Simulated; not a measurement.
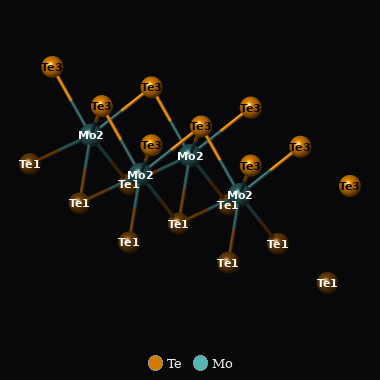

The system is Ag on a two-dimensional sheet of Te₂Mo (1H type) (3 atoms of substrate and one adsorbate in a 1 × 1 cell); the picture shows it without the atoms that are moved over the map. 
- Ag is moved over the surface cell at a fixed height above a rigid substrate; the origin of the map has the adsorbate above Te3; the height is held at 3.30 Å.
- Places are given modulo a cell vector. The map is drawn in real space over the plane of the surface.
- The scan uses a 6 × 6 grid; 10 points were computed and 26 follow by symmetry.
- All energies are given in meV relative to the lowest grid point.
- With one adsorbate in each 1 × 1 cell, its nearest image is 3.5 Å away, so neighbouring adsorbates interact. At a fixed height the lowest place need not be the adsorption site.
- All numbers below come from an electronic-structure code, DFT PBE+D3(BJ), scalar-relativistic, plane waves, PAW. Settings: cutoff 420 eV, k-mesh 9×9×1, gaussian smearing 0.05 eV, spin-polarised.

Range: position of Ag4 along the first surface vector from 0.000 to 0.833; position of Ag4 along the second surface vector from 0.000 to 0.833.

What will the energy surface look like?

The lowest grid point is at the top site over a surface Te atom, (0/6, 0/6) of the cell vectors. The highest grid point, a threefold hollow over a second-layer Mo atom, (2/6, 4/6) of the cell vectors, lies 56.0 meV above the lowest. On the interpolated surface the easiest way out of the lowest well to its copy in the next cell or period passes a barrier of about 40 meV. At the lowest point the adsorbate has 1 Te at 3.30 Å as nearest neighbours, at the highest 3 Te at 3.87 Å.

```csv
"second ↓, first →",0/6,1/6,2/6,3/6,4/6,5/6
5/6,9.9,28.0,47.4,47.4,28.0,9.9
4/6,31.2,47.4,56.0,47.4,31.2,23.6
3/6,42.5,47.4,47.4,42.5,38.2,38.2
2/6,31.2,28.0,31.2,38.2,41.9,38.2
1/6,9.9,9.9,23.6,38.2,38.2,23.6
0/6,0.0,9.9,31.2,42.5,31.2,9.9
```

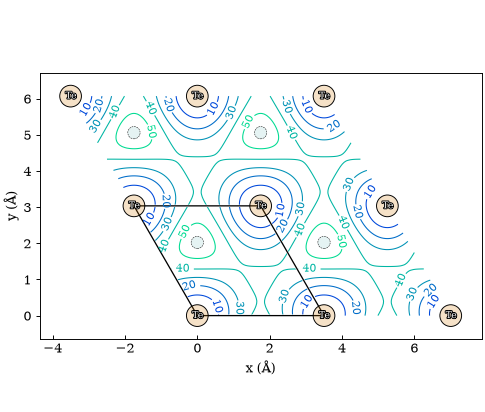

The picture shows contour lines labelled in meV, labelled circles for the atoms of the top layer and small ones for the second layer, the outline of one cell of the 2 × 2 shown. Between grid points the surface is interpolated.

Time for the 10 points that were run: 9 min on 1 thread of AMD EPYC 7R13 Processor (Zen 3) (shared host).

PAW datasets: the set soft_1.
